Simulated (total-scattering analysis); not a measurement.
# Cooling Fe₅₂Co₄₈: from the melt to an amorphous solid

The plot shows three simulated samples of Fe₅₂Co₄₈ that differ in temperature. The method: classical molecular dynamics, 2NN MEAM potential (Wang, Kwon, Kim and Lee, npj Comput. Mater. 9, 60 (2023)). Each curve is an average over some 8 ps. The melt was made from a random start and cooled at 200 K/ps.

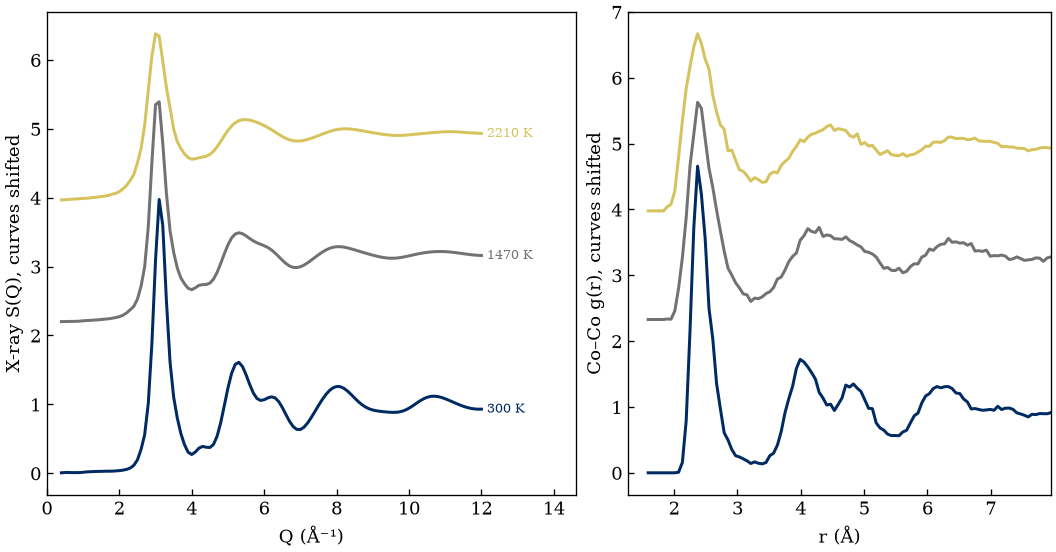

```
temperature (K)  density (g/cm³)  highest peak of S(Q) (Å⁻¹)  S there  Co–Co distance (Å)  Co around Co up to 3.3 Å
            300             8.00                        3.12     4.00                2.38                       5.4
           1470             7.59                        3.05     3.31                2.39                       5.4
           2210             7.20                        3.04     2.47                2.38                       5.3
```

On cooling from 2210 to 300 K the highest peak of S(Q) grows from 2.47 to 4.00: the colder the sample, the sharper its local order. The hottest sample is 10.0 % less dense than the coldest. At 300 K the atoms hardly diffuse any more, yet the curve still looks like a liquid's: broad waves and no sharp lines. That is what marks an amorphous solid. So fast a quench leaves no time for crystals; at ordinary rates they may well form.

The run (LAMMPS, dynamics of 29927 steps in all, Fe21Co19, 400 atoms) took 3.1 min on 1 thread of Intel Xeon 6975P-C (Granite Rapids), shared host.
